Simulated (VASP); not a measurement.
# Neighbours in LiH, shell by shell

LiH, cubic, space group Fm3̄m (No. 225), with a = 3.902 Å. Cell and atoms were relaxed with LDA in VASP.

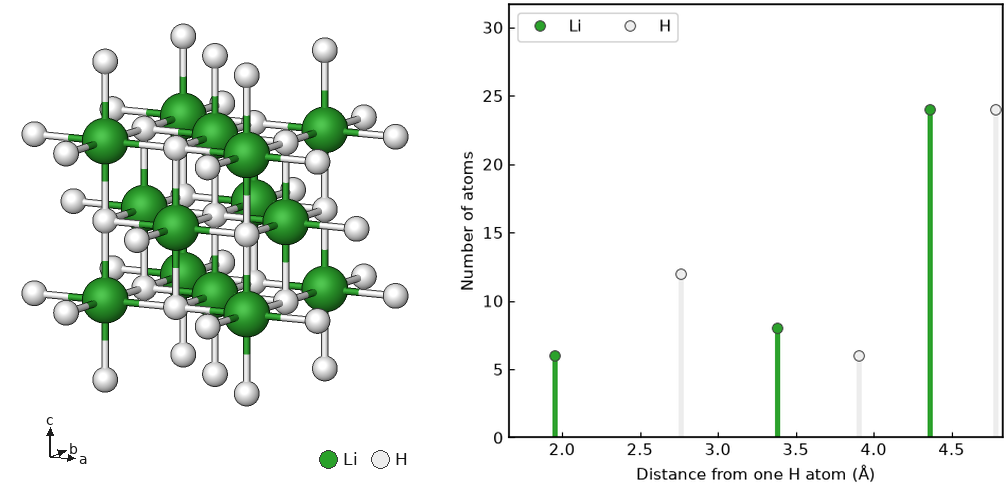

Counting outward from one H, the atoms come in shells: 6 Li at 1.95 Å, 12 H at 2.76 Å, 8 Li at 3.38 Å and 6 H at 3.90 Å. These are the distances at which a pair distribution function of the crystal peaks. The nearest other H atoms lie 2.76 Å away, 1.41 times as far as the first shell.

```
distance (Å)  element  atoms
       1.951       Li      6
       2.759        H     12
       3.379       Li      8
       3.902        H      6
       4.362       Li     24
       4.778        H     24
```

Cost of the run (VASP, cell relaxation, LDA, LiH, 2 atoms, k-mesh 14×14×14, cutoff 650 eV): 12 s of wall time on 2 MPI ranks of AMD EPYC 7R43 (Zen 3), shared host.
